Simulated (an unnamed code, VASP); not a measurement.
## InSe in two plane-wave programs

One calculation is typed for both programs; each brings its own data sets and cutoff. How far apart do they land?

Calculated with the unnamed code; plane waves, with VASP 6.6.1 beside it; band structure at LDA, band structure at PBE and band structure at LDA, spin-orbit coupling.

## 1. The structure

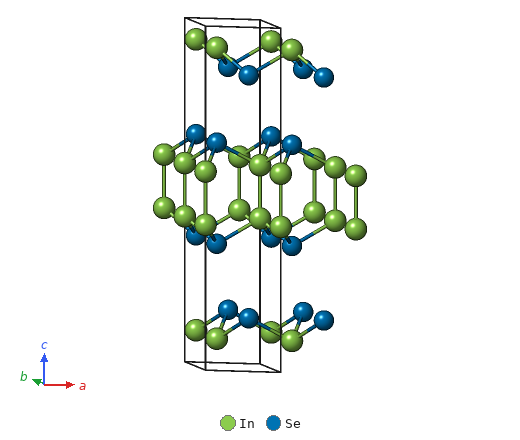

The starting structure, seen slightly off an axis (indium green, selenium blue). 2×2×1 cells are drawn. Some periodic images of atoms are drawn too.

Structure file:

```cif
data_structure
_symmetry_space_group_name_H-M 'P-6m2'
_symmetry_Int_Tables_number 187
_cell_length_a 4.0473
_cell_length_b 4.0473
_cell_length_c 18.0521
_cell_angle_alpha 90.000
_cell_angle_beta 90.000
_cell_angle_gamma 120.000
_cell_volume 256.09
loop_
_atom_site_label
_atom_site_type_symbol
_atom_site_symmetry_multiplicity
_atom_site_Wyckoff_symbol
_atom_site_fract_x
_atom_site_fract_y
_atom_site_fract_z
_atom_site_occupancy
In1 In 2 h 0.33333 0.66667 0.07739 1
In2 In 2 g 0.00000 0.00000 0.42261 1
Se1 Se 2 h 0.33333 0.66667 0.35298 1
Se2 Se 2 i 0.66667 0.33333 0.14700 1
```

## 2. VASP: band structure, LDA

The same path points are solved in both programs, so levels can be compared one by one.

Lines of VASP's logs that name or quote its potential files are left out.

File INCAR:

```
SYSTEM = InSe
PREC = Accurate
ENCUT = 350
EDIFF = 1E-06
NELM = 100
ISMEAR = 0
SIGMA = 0.03
LREAL = .FALSE.
ALGO = Normal
GGA = CA
NBANDS = 59
LORBIT = 11
LWAVE = .FALSE.
LCHARG = .FALSE.
KPAR = 4
```

File POSCAR:

```
InSe
1.0
    4.0473293151      0.0000000000      0.0000000000
   -2.0236646576      3.5050900044      0.0000000000
    0.0000000000      0.0000000000     18.0520649100
In Se
4 4
Direct
    0.3333333333      0.6666666667      0.0773904900
    0.3333333333      0.6666666667      0.9226095100
    0.0000000000      0.0000000000      0.4226063200
    0.0000000000      0.0000000000      0.5773936800
    0.3333333333      0.6666666667      0.3529842800
    0.3333333333      0.6666666667      0.6470157200
    0.6666666667      0.3333333333      0.1469999300
    0.6666666667      0.3333333333      0.8530000700
```

File KPOINTS:

```
Automatic mesh
0
Gamma
6 6 2
0 0 0
```

File KPOINTS_OPT:

```
Line mode
8
Line-mode
Reciprocal
  0.00000000   0.00000000   0.00000000 GAMMA
  0.50000000   0.00000000   0.00000000 M

  0.50000000   0.00000000   0.00000000 M
  0.33333333   0.33333333   0.00000000 K

  0.33333333   0.33333333   0.00000000 K
  0.00000000   0.00000000   0.00000000 GAMMA

  0.00000000   0.00000000   0.00000000 GAMMA
  0.00000000   0.00000000   0.50000000 A

  0.00000000   0.00000000   0.50000000 A
  0.50000000   0.00000000   0.50000000 L

  0.50000000   0.00000000   0.50000000 L
  0.33333333   0.33333333   0.50000000 H

  0.33333333   0.33333333   0.50000000 H
  0.00000000   0.00000000   0.50000000 A

  0.50000000   0.00000000   0.50000000 L
  0.50000000   0.00000000   0.00000000 M

  0.33333333   0.33333333   0.00000000 K
  0.33333333   0.33333333   0.50000000 H
```

The projector-augmented-wave data sets are In_d and Se (LDA family, release 64).

Run with:

```
> mpirun -np 4 vasp_std
```

Numbers of over 12 decimals in the logs are rounded to 6 here.

What it wrote:

```text
[banner, memory and clock lines left out]
running    4 mpi-ranks, on    1 nodes
 distrk:  each k-point on    1 cores,    4 groups
 distr:  one band on    1 cores,    1 groups

 POSCAR found type information on POSCAR InSe
 POSCAR found :  2 types and       8 ions
 LDA part: xc-table for (Slater(with rela. corr.)+CA(PZ))
 , standard interpolation
 POSCAR, INCAR and KPOINTS ok, starting setup
 FFT: planning ... GRIDC
 FFT: planning ... GRID_SOFT
 FFT: planning ... GRID
 WAVECAR not read
 entering main loop
       N       E                     dE             d eps       ncg     rms          rms(c)
DAV:   1     0.665619037698E+03    0.66562E+03   -0.26241E+04  1660   0.107E+03
DAV:   2     0.653001467642E+02   -0.60032E+03   -0.56732E+03  1668   0.313E+02
DAV:   3    -0.280021926180E+02   -0.93302E+02   -0.90398E+02  2004   0.145E+02
DAV:   4    -0.338975219500E+02   -0.58953E+01   -0.58485E+01  2016   0.374E+01
DAV:   5    -0.341216359986E+02   -0.22411E+00   -0.22399E+00  2128   0.705E+00    0.100E+01
DAV:   6    -0.331969437109E+02    0.92469E+00   -0.82429E-01  2232   0.128E+01    0.599E+00
DAV:   7    -0.331213820888E+02    0.75562E-01   -0.75830E-01  2328   0.425E+00    0.119E+00
DAV:   8    -0.331090186446E+02    0.12363E-01   -0.82379E-02  2408   0.250E+00    0.940E-01
DAV:   9    -0.331081079633E+02    0.91068E-03   -0.14388E-02  1936   0.400E-01    0.480E-01
DAV:  10    -0.331074401915E+02    0.66777E-03   -0.10509E-03  2688   0.259E-01    0.194E-01
DAV:  11    -0.331074453326E+02   -0.51410E-05   -0.46795E-04  2216   0.175E-01    0.599E-02
DAV:  12    -0.331074285699E+02    0.16763E-04   -0.71816E-05  2376   0.730E-02    0.300E-02
DAV:  13    -0.331074299394E+02   -0.13695E-05   -0.11344E-05  1968   0.150E-02    0.299E-02
DAV:  14    -0.331074323428E+02   -0.24035E-05   -0.41216E-06  1816   0.172E-02    0.186E-02
DAV:  15    -0.331074320931E+02    0.24968E-06   -0.83147E-07  1106   0.598E-03
   1 F= -.33107432E+02 E0= -.33107432E+02  d E =-.400579E-16
 Start KPOINTS_OPT (optional k-point list driver)
k-point batch [1-14\72]
       N       E                     dE             ncg
DAV:   1     0.233654472805E+04   -0.16051E+05     1660
DAV:   2    -0.601002332295E+04   -0.83466E+04     1684
DAV:   3    -0.733209256086E+04   -0.13221E+04     1984
DAV:   4    -0.741419190227E+04   -0.82099E+02     2016
DAV:   5    -0.741731892033E+04   -0.31270E+01     2224
DAV:   6    -0.741744462917E+04   -0.12571E+00     2504
DAV:   7    -0.741744756760E+04   -0.29384E-02     2560
DAV:   8    -0.741744764629E+04   -0.78695E-04     2464
DAV:   9    -0.741744764862E+04   -0.23273E-05     1616
DAV:  10    -0.741744764889E+04   -0.27355E-06     1200
[...]
k-point batch [71-72\72]
       N       E                     dE             ncg
DAV:   1     0.236680611356E+05   -0.37221E+04      236
DAV:   2     0.224638514190E+05   -0.12042E+04      244
DAV:   3     0.222754248570E+05   -0.18843E+03      277
DAV:   4     0.222638541447E+05   -0.11571E+02      296
DAV:   5     0.222634108536E+05   -0.44329E+00      320
DAV:   6     0.222633866481E+05   -0.24206E-01      360
DAV:   7     0.222633861987E+05   -0.44937E-03      360
DAV:   8     0.222633861826E+05   -0.16081E-04      368
DAV:   9     0.222633861823E+05   -0.32932E-06      240
```

OUTCAR, selected parts (step 2):

```text
ion  position               nearest neighbor table
   1  0.333  0.667  0.077-   7 2.65   7 2.65   7 2.65   2 2.79
   2  0.333  0.667  0.923-   8 2.65   8 2.65   8 2.65   1 2.79
   3  0.000  0.000  0.423-   5 2.65   5 2.65   5 2.65   4 2.79
   4  0.000  0.000  0.577-   6 2.65   6 2.65   6 2.65   3 2.79
   5  0.333  0.667  0.353-   3 2.65   3 2.65   3 2.65
   6  0.333  0.667  0.647-   4 2.65   4 2.65   4 2.65
   7  0.667  0.333  0.147-   1 2.65   1 2.65   1 2.65
   8  0.667  0.333  0.853-   2 2.65   2 2.65   2 2.65

  LATTYP: Found a hexagonal cell.
 ALAT       =     4.0473293151
 C/A-ratio  =     4.4602411874

 Subroutine GETGRP returns: Found 12 space group operations
 (whereof 12 operations were pure point group operations)

The static configuration has the point symmetry D_3h.

 Found     14 irreducible k-points:

   k-points           NKPTS =     14   k-points in BZ     NKDIM =     14   number of bands    NBANDS=     59

   dimension x,y,z NGX =    28 NGY =   28 NGZ =  112
   dimension x,y,z NGXF=    56 NGYF=   56 NGZF=  224

   ENCUT  =  350.0 eV  25.72 Ry    5.07 a.u.   6.17  6.17 27.54*2*pi/ulx,y,z

   NELECT =      76.0000    total number of electrons

 k-points in reciprocal lattice and weights: Automatic mesh
   0.00000000  0.00000000  0.00000000       0.014
   0.16666667  0.00000000  0.00000000       0.083
   0.33333333  0.00000000  0.00000000       0.083
   0.50000000  0.00000000  0.00000000       0.042
   0.16666667  0.16666667  0.00000000       0.083
   0.33333333  0.16666667  0.00000000       0.167
   0.33333333  0.33333333  0.00000000       0.028
   0.00000000  0.00000000  0.50000000       0.014
   0.16666667  0.00000000  0.50000000       0.083
[...]
0.33333333  0.16666667  0.50000000       0.167
   0.33333333  0.33333333  0.50000000       0.028

 average (electrostatic) potential at core
       1 -97.4936       2 -97.4936       3 -97.4960       4 -97.4960       5 -61.1508
       6 -61.1508       7 -61.1478       8 -61.1478

 E-fermi :   3.0229

 k-point     1 :       0.0000    0.0000    0.0000
  band No.  band energies     occupation
    ...
     34       1.8668      2.00000
     35       1.8668      2.00000
     36       1.9166      2.00000
     37       1.9166      2.00000
     38       2.8602      2.00000
     39       3.3713      0.00000
     40       4.2173      0.00000
     41       4.9190      0.00000
     42       4.9623      0.00000
     43       7.2376      0.00000
    ...

 k-point     2 :       0.1667    0.0000    0.0000
  band No.  band energies     occupation
    ...
     34       1.5342      2.00000
     35       1.5803      2.00000
     36       1.6520      2.00000
     37       2.1474      2.00000
     38       2.7357      2.00000
     39       4.5610      0.00000
     40       4.9469      0.00000
     41       5.5997      0.00000
     42       5.7282      0.00000
     43       6.5780      0.00000
    ...

 k-point     3 :       0.3333    0.0000    0.0000
  band No.  band energies     occupation
    ...
     34       1.0220      2.00000
     35       1.1046      2.00000
     36       1.1930      2.00000
     37       1.9654      2.00000
     38       2.1113      2.00000
     39       4.5751      0.00000
     40       4.7466      0.00000
     41       4.9445      0.00000
     42       4.9763      0.00000
     43       6.7519      0.00000
    ...

  Total       -3.8543034     -3.8543034     -3.5601854      0.0000000      0.0000000      0.0000000
  in kB      -24.1135905    -24.1135905    -22.2735066      0.0000000      0.0000000      0.0000000
  external PRESSURE =     -23.5002292 kB  Pullay stress =       0.0000000 kB

  energy-cutoff  :      350.00
  volume of cell :      256.09
      direct lattice vectors                 reciprocal lattice vectors
     4.047329315  0.000000000  0.000000000     0.247076510  0.142649689  0.000000000
    -2.023664658  3.505090004  0.000000000     0.000000000  0.285299379  0.000000000
     0.000000000  0.000000000 18.052064910     0.000000000  0.000000000  0.055395325

 POSITION                                       TOTAL-FORCE (eV/Angst)
 -----------------------------------------------------------------------------------
     -0.00000      2.33673      1.39706        -0.000000      0.000000     -0.027995
     -0.00000      2.33673     16.65501        -0.000000      0.000000      0.027995
      0.00000      0.00000      7.62892         0.000000     -0.000000      0.027427
      0.00000      0.00000     10.42315         0.000000     -0.000000     -0.027427
     -0.00000      2.33673      6.37210         0.000000     -0.000000      0.127489
     -0.00000      2.33673     11.67997         0.000000     -0.000000     -0.127489
      2.02366      1.16836      2.65365         0.000000     -0.000000     -0.127641
      2.02366      1.16836     15.39841         0.000000     -0.000000      0.127641
 -----------------------------------------------------------------------------------
    total drift:                                0.000001     -0.000000     -0.000000

  FREE ENERGIE OF THE ION-ELECTRON SYSTEM (eV)
  ---------------------------------------------------
  free  energy   TOTEN  =       -33.1074320931 eV

  energy  without entropy=      -33.1074320931  energy(sigma->0) =      -33.10743209

 total charge
# of ion       s       p       d       tot
------------------------------------------
    1        0.874   0.669   9.878  11.421
    2        0.874   0.669   9.878  11.421
    3        0.874   0.669   9.878  11.421
    4        0.874   0.669   9.878  11.421
    5        1.476   2.321   0.021   3.818
    6        1.476   2.321   0.021   3.818
    7        1.476   2.321   0.021   3.818
    8        1.476   2.321   0.021   3.818
--------------------------------------------------
tot          9.402  11.957  39.597  60.956

[... 3 further parts left out ...]
```

The run ends at a pressure of -2.35 GPa, with forces up to 0.13 eV/Å.

## 3. The unnamed code: band structure, LDA

The unnamed code runs on its default PAW (the set named soft_2) files.

The same cell, functional (in two slightly different forms), mesh and smearing now go to the unnamed code, which takes its cutoff from its data sets.

File input.yaml:

```yaml
crystal:
  lattice:
    - [4.0473293151, 0.0, 0.0]
    - [-2.0236646576, 3.5050900044, 0.0]
    - [0.0, 0.0, 18.05206491]
  atoms:
    - { symbol: In, position: [0.3333333333, 0.6666666667, 0.07739049] }
    - { symbol: In, position: [0.3333333333, 0.6666666667, 0.92260951] }
    - { symbol: In, position: [0.0, 0.0, 0.42260632] }
    - { symbol: In, position: [0.0, 0.0, 0.57739368] }
    - { symbol: Se, position: [0.3333333333, 0.6666666667, 0.35298428] }
    - { symbol: Se, position: [0.3333333333, 0.6666666667, 0.64701572] }
    - { symbol: Se, position: [0.6666666667, 0.3333333333, 0.14699993] }
    - { symbol: Se, position: [0.6666666667, 0.3333333333, 0.85300007] }
hamiltonian:
  xc: lda
  pseudopotentials: { kind: paw }
kpoints:
  mp_grid: { grid: [6, 6, 2] }
  band_path:
    path:
      - [0.0, 0.0, 0.0]
      - [0.14286, 0.0, 0.0]
      - [0.28571, 0.0, 0.0]
      - [0.5, 0.0, 0.0]
      - [0.47619, 0.04762, 0.0]
      - [0.40476, 0.19048, 0.0]
      - [0.35714, 0.28571, 0.0]
      - [0.28571, 0.28571, 0.0]
      - [0.19048, 0.19048, 0.0]
      - [0.04762, 0.04762, 0.0]
      - [0.0, 0.0, 0.0]
      - [0.0, 0.0, 0.14286]
      - [0.0, 0.0, 0.35714]
      - [0.0, 0.0, 0.5]
      - [0.14286, 0.0, 0.5]
      - [0.28571, 0.0, 0.5]
      - [0.5, 0.0, 0.5]
      - [0.47619, 0.04762, 0.5]
      - [0.40476, 0.19048, 0.5]
      - [0.35714, 0.28571, 0.5]
      - [0.33333, 0.33333, 0.5]
      - [0.19048, 0.19048, 0.5]
      - [0.09524, 0.09524, 0.5]
      - [0.5, 0.0, 0.5]
      - [0.5, 0.0, 0.35714]
      - [0.5, 0.0, 0.14286]
      - [0.5, 0.0, 0.0]
      - [0.33333, 0.33333, 0.14286]
      - [0.33333, 0.33333, 0.28571]
      - [0.33333, 0.33333, 0.5]
    npoints: 1
scf:
  occupations: { method: gaussian, width: 0.03 }
  n_extra_bands: 10
output:
  forces: true
  stress: true
  eigenvalues: true
```

Run with:

```
> dft run input.yaml --threads 4 --pin off --max-ram 9216MiB --backend cpu --events-out ev --progress --plain --runs-dir out
```

What it wrote:

```text
scf.n_extra_bands = 10 over 58 filled bands (N_el = 116.0): the run solves 68 bands
Engine: dft, x86_64-unknown-linux-gnu
Pseudopotentials: kind: paw
Pseudopotential: In, paw, valence charge 13, recommended cutoff 420 eV (normal), In.paw
Pseudopotential: Se, paw, valence charge 16, recommended cutoff 420 eV (normal), Se.paw
Functional definition: SPW92
  exchange = slater_x
  correlation = pw_c
Crystal: 8 atoms, lattice volume = 256.091 Å³
Basis set: ecut = 420 eV, 4981 PW (Γ)
Bands: 68, of which v1, the nominal top of the filled ones, is band 58 counted from 1 (57 counted from 0)
Symmetry: 12 space group operations
Space group: P-6m2 (ITA 187), of the structure as read, at distance tolerance 6.4e-5 Å
k-points: 14 of 72 (time reversal used)
Non-local potential: In, projectors of the file, l = 0: 2, l = 1: 2, l = 2: 2, l = 3: 2
Non-local potential: Se, projectors of the file, l = 0: 2, l = 1: 2, l = 2: 3, l = 3: 1
PAW form: soft (Blöchl's): semilocal exchange-correlation on the pseudo side does not see the compensation charge
PAW frozen core: In, regenerated for the run's functional, and the local potential with it (the file was generated under x = pbe(κ = 0.804, μ = 0.219515), c = pbe(β = 0.066725))
PAW frozen core: Se, regenerated for the run's functional, and the local potential with it (the file was generated under x = pbe(κ = 0.804, μ = 0.219515), c = pbe(β = 0.066725))
PAW one-centre angular grid: In, 590 points (default); XC on 64 Gauss nodes
PAW one-centre angular grid: Se, 590 points (default); XC on 64 Gauss nodes
Initial density: superposition of atomic densities (neutral atoms: chi_scale 0, normalization atom), corrected by the library's trained network
Initial wavefunctions: pseudopotential atomic-orbital guess
Functional: x = slater, c = lda
SCF iter   1: F=—  HF=-43365.296027 eV  |F-HF|=—  |Δ(HF+E_count)|=         —  Δρ=6.59e-3  dr2=1.09e-1  ethr=1.77e-3  ⟨swp⟩=6.4  Hψ=3787  notcnv=0
preconditioner: auto → Resta (q_TF=auto, 2.391 Å⁻¹)  ε∞=3.3  [insulator: Δε(μ)=0.483 eV  Ē_g=13.282 eV  σ=0.030 eV  W_gap=1.00  n_scr=66 (ndim 8)  ℏωp=20.2 eV  f_vac=0.164  D(μ)=0.00/eV (n_scr^D=0)  ε∞_Penn≈3.3]
SCF iter   2: F=—  HF=-43365.268396 eV  |F-HF|=—  |Δ(HF+E_count)|=   2.76e-2  Δρ=2.73e-3  dr2=1.12e-2  ethr=9.37e-5  ⟨swp⟩=3.4  Hψ=1722  notcnv=0  defer=76
SCF iter   3: F=—  HF=-43365.266115 eV  |F-HF|=—  |Δ(HF+E_count)|=   2.28e-3  Δρ=8.96e-4  dr2=1.84e-3  ethr=9.67e-6  ⟨swp⟩=2.0  Hψ=1156  notcnv=0  defer=76
SCF iter   4: F=—  HF=-43365.265909 eV  |F-HF|=—  |Δ(HF+E_count)|=   2.06e-4  Δρ=2.44e-4  dr2=1.72e-4  ethr=1.59e-6  ⟨swp⟩=2.0  Hψ=1061  notcnv=0  defer=76
SCF iter   5: F=—  HF=-43365.265922 eV  |F-HF|=—  |Δ(HF+E_count)|=   1.23e-5  Δρ=5.55e-5  dr2=1.04e-5  ethr=1.48e-7  ⟨swp⟩=2.0  Hψ=1014  notcnv=0  defer=76
SCF iter   6: F=—  HF=-43365.265906 eV  |F-HF|=—  |Δ(HF+E_count)|=   1.54e-5  Δρ=1.19e-5  dr2=6.06e-7  ethr=8.99e-9  ⟨swp⟩=2.6  Hψ=1264  notcnv=0  defer=76
SCF iter   7: F=-43365.265906 eV  HF=-43365.265906 eV  |F-HF|=3.58e-8  |Δ(HF+E_count)|=   2.25e-7  Δρ=3.49e-6  dr2=4.36e-8  ethr=8.62e-11  ⟨swp⟩=9.2  Hψ=4232  notcnv=0
SCF 1 converged in 7 iterations: F = -43365.265906 eV  dr2 = 4.36e-8
  greatest PAW one-centre occupation: 1.000 electrons in one spin orbital (limit 2), on the Se atom at site 5 (counted from 0), in its partial waves of l = 2
NSCF: frozen V_eff on 30 k-points
SCF converged after 7 iterations
Free energy (F): -43365.265906 eV
Harris-Foulkes:  -43365.265906 eV  (|F-HF|=3.58e-8)
Internal energy: -43365.265906 eV  (E = F + TS)
E sigma→0 (E₀):  -43365.265906 eV
Fermi energy:    5.868914 eV
--- Per-component energies (eV) ---
  E_band       = -1990.709089
  E_kinetic    = 1447.979579
  E_local      = -17012.495993  (includes V_loc(G=0)·N_el)
  E_nonlocal   = -875.578172
  E_hartree    = 7802.409122
  E_xc         = -1265.387759
  E_vxc        = -794.391141  (∫ρ·V_xc dr)
  E_paw        = -23370.520636  (= ΣΔE_a)
  E_vpaw       = -361.048735  (= ΣTr[D̂ρ^β])
  E_aug_tail   = -0.002354  (compensation charges beyond the density's cutoff)
  E_ewald      = -10101.677288
  E_core_change = 10.007595  (= ΣΔE_core)
  E_smearing   = -0.000000  (= −TS)
  E_closure    = 0.000000  (closes the sum)
  Σ components = -43365.265906   (vs F -43365.265906, Δ=0.00e0)
--- Forces (eV/Å), atoms counted from 1 ---
  atom   1  In    -0.00000000     0.00000000    -0.01356275
  atom   2  In    -0.00000000     0.00000000     0.01356275
  atom   3  In    -0.00000000     0.00000000     0.01364951
  atom   4  In    -0.00000000     0.00000000    -0.01364951
  atom   5  Se     0.00000000     0.00000000     0.15370602
  atom   6  Se     0.00000000     0.00000000    -0.15370602
  atom   7  Se     0.00000000     0.00000000    -0.15416205
  atom   8  Se     0.00000000     0.00000000     0.15416205
  max |Σ_I F_I| component: 6.94e-17 eV/Å
--- Stress (GPa, compression-positive) ---
       -2.313372       0.000000       0.000000
       -0.000000      -2.313372       0.000000
        0.000000       0.000000      -2.137105
  P = ⅓ Tr σ = -2.2546 GPa (-22.546 kbar)
--- Band table (eV; the first three rows and the last of 14) ---
  k-point 0: bands = [... 54 lower, 4.6337, 4.6835, 4.6835, 5.6191, 6.1187, 6.9735, 7.6753, 7.7230, ... 6 higher]
  k-point 1: bands = [... 54 lower, 4.6660, 4.6660, 5.0064, 5.0181, 6.6476, 6.6630, 7.7030, 7.7093, ... 6 higher]
  k-point 2: bands = [... 54 lower, 4.3479, 4.4197, 4.9075, 5.4927, 7.3081, 7.6965, 8.3614, 8.4923, ... 6 higher]
  k-point 13: bands = [... 54 lower, 3.7508, 3.8556, 4.0414, 4.1433, 7.6440, 7.7150, 8.1243, 8.2082, ... 6 higher]
```

Elapsed: 5 s, on 4 threads of Intel Xeon 6975P-C (Granite Rapids), shared host; peak memory 0.93 GiB.

[end of part 1 of 3]

[Lines on the potential files, build, host, timing and source positions are cut from VASP's logs without a mark.]

[Logs are printed without paths, hosts, clocks, repeated set-up lines and the standing remarks that a program may print on its own settings, such as how far it seeks lower states.]

[Hosts, paths, dates, database ids (printed as entryN), source tags and the programs' standing remarks are cut or masked in the printed files.]
